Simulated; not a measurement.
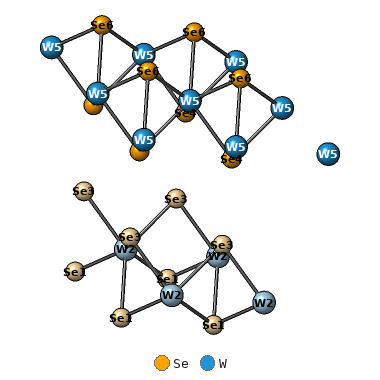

The system is a bilayer of two WSe₂ sheets (1H type), the upper one turned by 180 degrees about the normal (6 atoms in the cell); the picture shows the structure at the first grid point; the lower layer is drawn fainter. 
- The upper layer of a bilayer is slid over the lower one; relaxed at each slide: the heights of all atoms; the origin of the map has Se4 above Se3.
- Places are given modulo a cell vector. The map is drawn in real space over the plane of the slide.
- The scan uses a 6 × 6 grid; 10 points were computed and 26 follow by symmetry.
- Energies are in meV/Å², from the lowest grid point.
- The calculation used an electronic-structure code, DFT PBE+D3(BJ), scalar-relativistic, plane waves, PAW. Settings: cutoff 420 eV, k-mesh 9×9×1, gaussian smearing 0.05 eV, no spin polarisation.

Its coordinates:

```yaml
crystal:
  lattice:
    - [3.28549, 0.00000, 0.00000]
    - [-1.64275, 2.84532, 0.00000]
    - [0.00000, 0.00000, 24.23865]
  atoms:
    - { symbol: Se, position: [0.33334, 0.66667, 0.18565] }
    - { symbol: W, position: [0.66665, 0.33332, 0.25514] }
    - { symbol: Se, position: [0.33334, 0.66667, 0.32460] }
    - { symbol: Se, position: [0.33334, 0.66667, 0.47367] }
    - { symbol: W, position: [0.00001, 0.99999, 0.54313] }
    - { symbol: Se, position: [0.33334, 0.66667, 0.61262] }
```

Range: slide of the upper layer along the first cell vector from 0.000 to 0.833; slide of the upper layer along the second cell vector from 0.000 to 0.833.

> What landscape does the calculation give?

The lowest grid point is at (2/6, 4/6) of the cell vectors. There is a further well near (4/6, 2/6) of the cell vectors (3.5 meV/Å² above the lowest at that grid point). The highest grid point, (0/6, 0/6) of the cell vectors, lies 11.1 meV/Å² above the lowest. On the interpolated surface the easiest way out of the lowest well to the well at (4/6, 2/6) of the cell vectors passes a barrier of about 4.1 meV/Å². Facing atoms of the upper layer at the lowest point: Se above W of a deeper plane, the W behind them above Se; at the highest: Se above Se. The relaxed distance between the facing planes is 3.04 Å at the lowest and 3.61 Å at the highest point.

```tsv
second ↓, first →	0/6	1/6	2/6	3/6	4/6	5/6
5/6	10.0	7.3	2.7	2.7	7.3	10.0
4/6	6.6	2.7	0.0	2.7	6.6	8.0
3/6	3.7	2.7	2.7	3.7	4.8	4.8
2/6	6.6	7.3	6.6	4.8	3.5	4.8
1/6	10.0	10.0	8.0	4.8	4.8	8.0
0/6	11.1	10.0	6.6	3.7	6.6	10.0
```

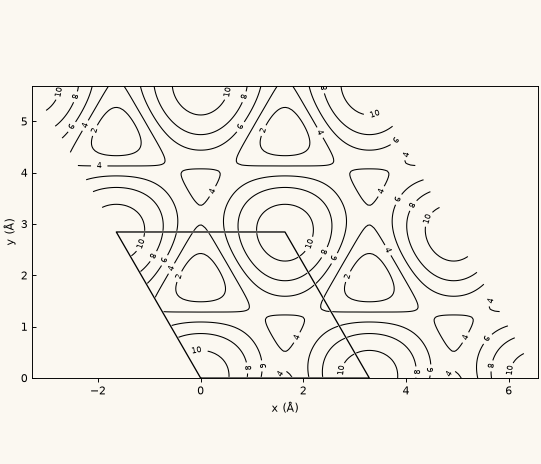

Drawn: contour lines labelled in meV/Å², the outline of one cell of the 2 × 2 shown. Between grid points the surface is interpolated.

Each point was launched as `dft run input.yaml --threads 1 --pin off --max-ram 3072MiB --backend cpu --events-out ev --progress --plain --runs-dir out`. The whole map (10 points run) took 35 min on 1 thread of Arm Neoverse V2 (shared host).

PAW datasets: the set soft_1.
